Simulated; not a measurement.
Ligand exchange: C4H10 + IBr → C3H7I + CH3Br

Species: C4H10 (isobutane) `CC(C)C`, singlet; IBr (iodine monobromide), singlet; C3H7I (2-iodopropane) `CC(C)I`, singlet; CH3Br `CBr`, singlet. The partners trade CH3 for I: C–CH3 and Br–I bonds give way to C–I and Br–CH3.

Shapes, held fixed at every level: PBE0-D4/def2-TZVP. Programs: an electronic-structure code. The zero-point and thermal change to 298 K, harmonic and unscaled (PBE0-D4/def2-TZVP), is -2.8 kJ/mol.

**What was measured.** Tabulated heats of formation (Active Thermochemical Tables, CRC Handbook of Chemistry and Physics): C4H10 -135.4 (ATcT); IBr +40.8 (ATcT); C3H7I -40.3 (CRC); CH3Br -36.4 (ATcT) kJ/mol, which give ΔH(298 K) = +17.9 kJ/mol.

```
                level                    kind  ΔH (kJ/mol)  computed − measured
        HF/def2-TZVPP            Hartree–Fock        +15.0                 -3.0
   PBE0-D4/def2-TZVPP           global hybrid        +13.9                 -4.0
r2SCAN0-D4/def2-TZVPP           global hybrid        +11.4                 -6.5
   wB97M-V/def2-TZVPP  range-separated hybrid        +13.8                 -4.1
       MP2/def2-TZVPP     perturbation theory         -9.2                -27.1
      CCSD/def2-TZVPP   coupled cluster or CI         +3.8                -14.2
   CCSD(T)/def2-TZVPP   coupled cluster or CI         +0.3                -17.7
```

Nearest: HF/def2-TZVPP (-3.0); farthest: MP2/def2-TZVPP (-27.1). 4 of 7 levels lie within 10 kJ/mol. The heats of C3H7I come from older tables and can be uncertain by 10 kJ/mol or more. The wrong sign comes from MP2/def2-TZVPP. For atoms past krypton def2 sets carry core potentials with scalar relativity. Relativity is left out for Br unless named. Correlated rows may include outer-core shells of Br, I, which these sets cover unevenly.

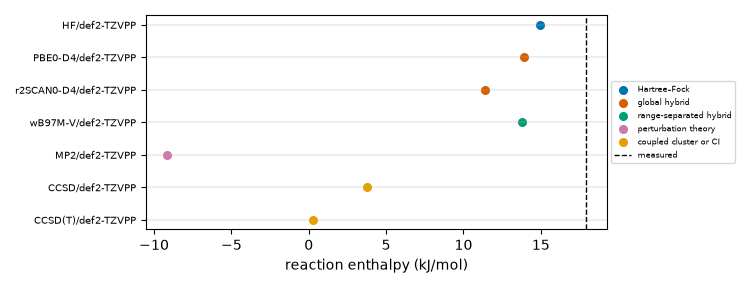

The values of the table, level by level.

Wall-clock times with 2 to 14 atoms in the input: PBE0-D4/def2-TZVPP single point (4 runs), 0.5 to 2.2 s each; r2SCAN0-D4/def2-TZVPP single point (4 runs), 1.1 to 3.7 s each; wB97M-V/def2-TZVPP single point (4 runs), 2 to 9 s each; CCSD(T)/def2-TZVPP single point (4 runs), 1.6 s to 2.6 min each; PBE0-D4/def2-TZVP vibrational analysis (4 runs), 6.5 s to 2 min each. They ran on 2 to 4 threads of Arm Neoverse V2 or Intel Xeon 6975P-C (where recorded). This isn't a like-for-like benchmark. Some hosts were shared, so the times are rough. The program was a development build.
